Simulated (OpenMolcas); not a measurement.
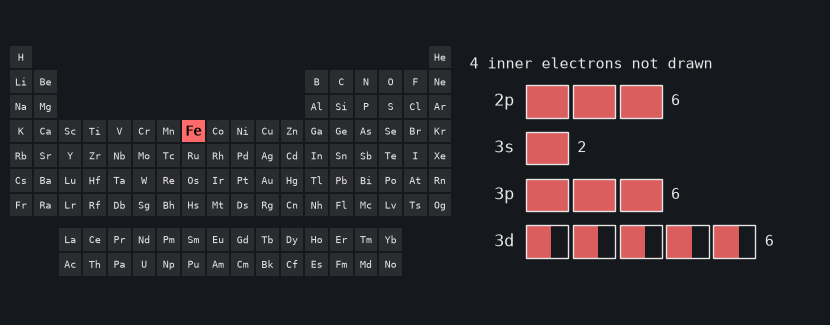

Left, the place of iron in the periodic table; right, the outer shells of the leading configuration of the lowest level: a box for each of the 2l + 1 orbitals, shaded by the share of the shell that is filled, with the electron count at the right.

Run report: Fe²⁺, multiconfigurational calculation (part 1 of 2)

System: Fe²⁺, among 6 point charges of −2.2 e at 2.06 Å, trigonal antiprism (D3d), axial distortion 1.1, whose field is part of the energies.
Method: state-averaged CASSCF, active space 6 electrons in the shell 3d, basis ANO-RCC-VDZP, DKH2 scalar Hamiltonian, spin-orbit coupling by RASSI with atomic mean-field integrals (OpenMolcas).

## Summary

| quantity | value |
| --- | --- |
| outcome | converged |
| energy of the lowest spin-free term | −1277.33189 hartree |
| energy of the lowest spin-orbit level | −1277.33225 hartree |
| largest spread among components of a term | 0.0 cm⁻¹ |
| hardware | 1 CPU thread, shared host |
| wall time | 24 s |

## Remarks

Without dynamic correlation the splittings between terms come out too large, often by 20 to 50 %. Caveats: point charges lack covalency, field too small at true ligand charges; small active space favours high spin, ground spin may be wrong.

## Input file
```
&GATEWAY
Coord
1

Fe 0.0 0.0 0.0
Basis=ANO-RCC-VDZP
Group=XYZ
NoMove
AngMom=0.0 0.0 0.0
AMFI
XField
3 Angstrom 0
0.000000 1.787761 1.023480 -2.200000
1.548246 -0.893880 1.023480 -2.200000
1.548246 0.893880 -1.023480 -2.200000
&SEWARD
&RASSCF
FileOrb=start.orb
Symmetry=1
Spin=5
nActEl=6 0 0
Inactive=3 6
Ras2=5 0
CIRoot=5 5 1
SDav=5
CIMx=300
Iter=120 100
PrWF=0.3
OrbListing=Nothing
MaxOrb=0
SupSym
1
10 4 5 6 7 8 11 12 13 14 15
0
>>> COPY $Project.JobIph JOB001
&RASSCF
FileOrb=start.orb
Symmetry=1
Spin=3
nActEl=6 0 0
Inactive=3 6
Ras2=5 0
CIRoot=45 45 1
SDav=45
CIMx=300
Iter=120 100
PrWF=0.3
OrbListing=Nothing
MaxOrb=0
SupSym
1
10 4 5 6 7 8 11 12 13 14 15
0
>>> COPY $Project.JobIph JOB002
&RASSCF
FileOrb=start.orb
Symmetry=1
Spin=1
nActEl=6 0 0
Inactive=3 6
Ras2=5 0
CIRoot=50 50 1
SDav=50
CIMx=300
Iter=120 100
PrWF=0.3
OrbListing=Nothing
MaxOrb=0
SupSym
1
10 4 5 6 7 8 11 12 13 14 15
0
>>> COPY $Project.JobIph JOB003
&RASSI
NrOfJobIphs=3 5 45 50
1 2 3 4 5
1 2 3 4 5 6 7 8 9 10 11 12 13 14 15 16 17 18 19 20 21 22 23 24 25 26 27
28 29 30 31 32 33 34 35 36 37 38 39 40 41 42 43 44 45
1 2 3 4 5 6 7 8 9 10 11 12 13 14 15 16 17 18 19 20 21 22 23 24 25 26 27
28 29 30 31 32 33 34 35 36 37 38 39 40 41 42 43 44 45 46 47 48 49 50
IphNames
JOB001
JOB002
JOB003
EJob
SpinOrbit
DIPRint=1.0
SOCoupling=1000.0
Subsets=2
Property=9
'ANGMOM' 1 'ANGMOM' 2 'ANGMOM' 3 'MLTPL  1' 1 'MLTPL  1' 2 'MLTPL  1' 3
'AMFI' 1 'AMFI' 2 'AMFI' 3
SOProperty=3
'ANGMOM' 1 'ANGMOM' 2 'ANGMOM' 3
```

The file start.orb holds starting orbitals from an earlier step. A driver script formed the levels outside the program, from RASSI's spin-orbit matrix and the active-space energies, averaged over the components of each term or state.

Command:
```bash
OMP_NUM_THREADS=1 MOLCAS_MEM=1689 MOLCAS_PROJECT=a pymolcas a.inp > a.log  # once for each step of the input, in one work folder
```

## Output (extracts)
```
--- SEWARD ---
Basis set label: FE.ANO-RCC...5S4P2D1F.

      Electronic valence basis set:
      ------------------
      Associated Effective Charge  26.000000 au
      Associated Actual Charge     26.000000 au
      Nuclear Model: Point charge

      Shell  nPrim  nBasis  Cartesian Spherical Contaminant
         s      21       5        X
         p      15       4        X
         d      10       2                 X
         f       6       1                 X
                  Relativistic Douglas-Kroll-Hess integrals:
                    - DKH order of Hamiltonian: 2
                    - DKH order of Properties : 0
                  Atomic mean-field integrals
--- RASSCF ---
Wave function specifications:
      -----------------------------

      Number of closed shell electrons          18
      Number of electrons in active shells       6
      Max number of holes in RAS1 space          0
      Max nr of electrons in RAS3 space          0
      Number of inactive orbitals                9
      Number of active orbitals                  5
      Number of secondary orbitals              20
      Spin quantum number                      2.0
      State symmetry                             1
Orbital specifications:
      -----------------------

      Symmetry species                           1   2
                                                ag  au
      Frozen orbitals                            0   0
      Inactive orbitals                          3   6
      Active orbitals                            5   0
      RAS1 orbitals                              0   0
      RAS2 orbitals                              5   0
      RAS3 orbitals                              0   0
      Secondary orbitals                         7  13
      Deleted orbitals                           0   0
      Number of basis functions                 15  19
      Number of CSFs                             5
      Number of root(s) required                 5
      Iter CI   SX   CI       RASSCF       Energy    max ROT     max BLB   max BLB  Level Ln srch  Step   QN
          iter iter root      energy       change     param      element    value   shift minimum  type update
 Nr of preliminary CI iterations:   1
      Total energies have been shifted. Add                -1000.00 au
        1   1    6    0  -277.26566937    0.00E+00   9.19E-02    8  15 1  1.56E-01*  0.00   0.00    SX    NO
        2   1    6    0  -277.28480775   -1.91E-02*  7.98E-02    6  12 2  1.76E-01*  0.00   0.00    SX    NO
        3   1    6    0  -277.28689251   -2.08E-03* -6.72E-02    4  10 2 -1.48E-01*  0.00   0.00    SX    NO
        4   1    6    0  -277.29213722   -5.24E-03* -6.30E-02    6  12 2  1.36E-01*  0.00   0.00    SX    NO
        5   1    6    0  -277.29304181   -9.05E-04*  2.73E-02    6  12 2 -1.26E-01*  0.00   0.51    LS   YES
        6   1    6    0  -277.30836814   -1.53E-02* -4.18E-03    4  10 2 -1.16E-02*  0.00   1.13    QN   YES
        7   1    5    0  -277.30858016   -2.12E-04* -2.43E-04    6  12 2  1.19E-03*  0.00   0.94    QN   YES
        8   1    4    0  -277.30858113   -9.65E-07* -9.99E-06    6  12 2  6.62E-05   0.00   1.01    QN   YES
        9   1    3    0  -277.30858113   -2.91E-09  -2.31E-06    6  12 2  8.27E-06   0.00   1.17    QN   YES
      Convergence after  9 iterations
       10   1    3    0  -277.30858113   -6.78E-11  -2.31E-06    7  11 1  6.43E-08   0.00   1.17    QN   YES
      Natural orbitals and occupation numbers for root  1
      sym 1:   1.000000   1.000000   2.000000   1.000000   1.000000
      Natural orbitals and occupation numbers for root  2
      sym 1:   1.000000   2.000000   1.000000   1.000000   1.000000
      Natural orbitals and occupation numbers for root  3
      sym 1:   1.000000   1.000000   1.000000   2.000000   1.000000
::    RASSCF root number  1 Total energy:  -1277.33188846
::    RASSCF root number  2 Total energy:  -1277.31857697
::    RASSCF root number  3 Total energy:  -1277.31857696
::    RASSCF root number  4 Total energy:  -1277.28693165
::    RASSCF root number  5 Total energy:  -1277.28693161
--- RASSCF ---
Wave function specifications:
      -----------------------------

      Number of closed shell electrons          18
      Number of electrons in active shells       6
      Max number of holes in RAS1 space          0
      Max nr of electrons in RAS3 space          0
      Number of inactive orbitals                9
      Number of active orbitals                  5
      Number of secondary orbitals              20
      Spin quantum number                      1.0
      State symmetry                             1
Orbital specifications:
      -----------------------

      Symmetry species                           1   2
                                                ag  au
      Frozen orbitals                            0   0
      Inactive orbitals                          3   6
      Active orbitals                            5   0
      RAS1 orbitals                              0   0
      RAS2 orbitals                              5   0
      RAS3 orbitals                              0   0
      Secondary orbitals                         7  13
      Deleted orbitals                           0   0
      Number of basis functions                 15  19
      Number of CSFs                            45
      Number of root(s) required                45
      Iter CI   SX   CI       RASSCF       Energy    max ROT     max BLB   max BLB  Level Ln srch  Step   QN
          iter iter root      energy       change     param      element    value   shift minimum  type update
 Nr of preliminary CI iterations:   1
      Total energies have been shifted. Add                -1000.00 au
        1   1    6    0  -277.15417235    0.00E+00   1.19E-02    6  13 1 -1.64E-02*  0.00   0.00    SX    NO
        2   1    6    0  -277.15451654   -3.44E-04* -9.33E-03    4  12 2 -2.59E-02*  0.00   0.00    SX    NO
        3   1    6    0  -277.15456050   -4.40E-05*  9.42E-03    4  12 2  2.11E-02*  0.00   0.00    SX    NO
        4   1    6    0  -277.15458128   -2.08E-05*  9.07E-03    4  12 2 -2.12E-02*  0.00   0.00    SX    NO
        5   1    6    0  -277.15461256   -3.13E-05*  4.36E-03    4  12 2  2.04E-02*  0.00   0.51    LS   YES
        6   1    4    0  -277.15500896   -3.96E-04* -8.84E-05    6  10 2  4.36E-04*  0.00   1.02    QN   YES
        7   1    3    0  -277.15500913   -1.71E-07* -8.81E-07    6  10 2  3.41E-06   0.00   1.01    QN   YES
        8   1    2    0  -277.15500913   -1.25E-11  -8.28E-08    4   9 2  2.57E-07   0.00   1.04    QN   YES
      Convergence after  8 iterations
        9   1    2    0  -277.15500913   -1.36E-12  -8.28E-08    4   9 2  3.43E-08   0.00   1.04    QN   YES
      Natural orbitals and occupation numbers for root  1
      sym 1:   0.576600   1.890688   1.478053   0.576603   1.478056
      Natural orbitals and occupation numbers for root  2
      sym 1:   0.427332   0.815501   1.863064   1.285830   1.608273
      Natural orbitals and occupation numbers for root  3
      sym 1:   0.425854   1.595610   1.293497   0.816504   1.868536
::    RASSCF root number  1 Total energy:  -1277.23571195
::    RASSCF root number  2 Total energy:  -1277.23319412
::    RASSCF root number  3 Total energy:  -1277.23319412
::    RASSCF root number  4 Total energy:  -1277.22680408
::    RASSCF root number  5 Total energy:  -1277.22680408
::    RASSCF root number  6 Total energy:  -1277.22145237
::    RASSCF root number  7 Total energy:  -1277.21778876
::    RASSCF root number  8 Total energy:  -1277.21778875
::    RASSCF root number  9 Total energy:  -1277.20980400
::    RASSCF root number 10 Total energy:  -1277.20868283
::    RASSCF root number 11 Total energy:  -1277.20868283
::    RASSCF root number 12 Total energy:  -1277.20686961
::    RASSCF root number 13 Total energy:  -1277.20298035
::    RASSCF root number 14 Total energy:  -1277.20298035
::    RASSCF root number 15 Total energy:  -1277.19504623
::    RASSCF root number 16 Total energy:  -1277.19462094
::    RASSCF root number 17 Total energy:  -1277.19462092
::    RASSCF root number 18 Total energy:  -1277.19340860
::    RASSCF root number 19 Total energy:  -1277.18808251
::    RASSCF root number 20 Total energy:  -1277.18808251
::    RASSCF root number 21 Total energy:  -1277.18718882
::    RASSCF root number 22 Total energy:  -1277.18551780
::    RASSCF root number 23 Total energy:  -1277.18269560
::    RASSCF root number 24 Total energy:  -1277.18269557
::    RASSCF root number 25 Total energy:  -1277.17483839
::    RASSCF root number 26 Total energy:  -1277.17483837
::    RASSCF root number 27 Total energy:  -1277.16599813
::    RASSCF root number 28 Total energy:  -1277.16396528
::    RASSCF root number 29 Total energy:  -1277.16396526
::    RASSCF root number 30 Total energy:  -1277.15905289
--- RASSCF ---
Wave function specifications:
      -----------------------------

      Number of closed shell electrons          18
      Number of electrons in active shells       6
      Max number of holes in RAS1 space          0
      Max nr of electrons in RAS3 space          0
      Number of inactive orbitals                9
      Number of active orbitals                  5
      Number of secondary orbitals              20
      Spin quantum number                      0.0
      State symmetry                             1
Orbital specifications:
      -----------------------

      Symmetry species                           1   2
                                                ag  au
      Frozen orbitals                            0   0
      Inactive orbitals                          3   6
      Active orbitals                            5   0
      RAS1 orbitals                              0   0
      RAS2 orbitals                              5   0
      RAS3 orbitals                              0   0
      Secondary orbitals                         7  13
      Deleted orbitals                           0   0
      Number of basis functions                 15  19
      Number of CSFs                            50
      Number of root(s) required                50
      Iter CI   SX   CI       RASSCF       Energy    max ROT     max BLB   max BLB  Level Ln srch  Step   QN
          iter iter root      energy       change     param      element    value   shift minimum  type update
 Nr of preliminary CI iterations:   1
      Total energies have been shifted. Add                -1000.00 au
        1   1    5    0  -277.07863938    0.00E+00   5.57E-03    4  11 1 -8.69E-03*  0.00   0.00    SX    NO
        2   1    6    0  -277.07872381   -8.44E-05*  3.88E-03    4  12 2 -1.29E-02*  0.00   0.00    SX    NO
        3   1    6    0  -277.07873267   -8.87E-06* -4.02E-03    4  12 2  1.06E-02*  0.00   0.00    SX    NO
        4   1    6    0  -277.07873764   -4.97E-06* -3.88E-03    4  12 2 -1.06E-02*  0.00   0.00    SX    NO
        5   1    6    0  -277.07874377   -6.14E-06* -1.89E-03    4  12 2  1.03E-02*  0.00   0.51    LS   YES
        6   1    4    0  -277.07884583   -1.02E-04* -2.22E-05    6  10 2  9.95E-05   0.00   1.01    QN   YES
        7   1    3    0  -277.07884585   -1.16E-08*  4.25E-07    4   9 2  1.88E-06   0.00   1.01    QN   YES
        8   1    2    0  -277.07884585   -4.77E-12   6.49E-08    4  12 2 -4.18E-07   0.00   1.29    QN   YES
      Convergence after  8 iterations
        9   1    2    0  -277.07884585    9.09E-13   6.49E-08    3  10 2 -7.53E-09   0.00   1.29    QN   YES
      Natural orbitals and occupation numbers for root  1
      sym 1:   1.889018   0.145638   1.930688   0.145638   1.889018
      Natural orbitals and occupation numbers for root  2
      sym 1:   1.420743   0.594272   1.969969   0.594273   1.420744
      Natural orbitals and occupation numbers for root  3
      sym 1:   1.932730   0.767079   1.269475   0.336207   1.694508
::    RASSCF root number  1 Total energy:  -1277.20197430
::    RASSCF root number  2 Total energy:  -1277.19160039
::    RASSCF root number  3 Total energy:  -1277.18479341
::    RASSCF root number  4 Total energy:  -1277.18479341
::    RASSCF root number  5 Total energy:  -1277.17623291
::    RASSCF root number  6 Total energy:  -1277.17166520
::    RASSCF root number  7 Total energy:  -1277.17166519
::    RASSCF root number  8 Total energy:  -1277.16337340
::    RASSCF root number  9 Total energy:  -1277.16337337
::    RASSCF root number 10 Total energy:  -1277.15817592
::    RASSCF root number 11 Total energy:  -1277.15465763
::    RASSCF root number 12 Total energy:  -1277.15465762
::    RASSCF root number 13 Total energy:  -1277.15359874
::    RASSCF root number 14 Total energy:  -1277.14950780
::    RASSCF root number 15 Total energy:  -1277.14741444
::    RASSCF root number 16 Total energy:  -1277.14705030
::    RASSCF root number 17 Total energy:  -1277.14705028
::    RASSCF root number 18 Total energy:  -1277.13804880
::    RASSCF root number 19 Total energy:  -1277.13804879
::    RASSCF root number 20 Total energy:  -1277.13361880
::    RASSCF root number 21 Total energy:  -1277.13291167
::    RASSCF root number 22 Total energy:  -1277.13291166
::    RASSCF root number 23 Total energy:  -1277.12529893
::    RASSCF root number 24 Total energy:  -1277.12529891
::    RASSCF root number 25 Total energy:  -1277.11993508
::    RASSCF root number 26 Total energy:  -1277.10407261
::    RASSCF root number 27 Total energy:  -1277.10166347
::    RASSCF root number 28 Total energy:  -1277.10037683
::    RASSCF root number 29 Total energy:  -1277.10037682
::    RASSCF root number 30 Total energy:  -1277.09497388
```

(Continued in part 2.)
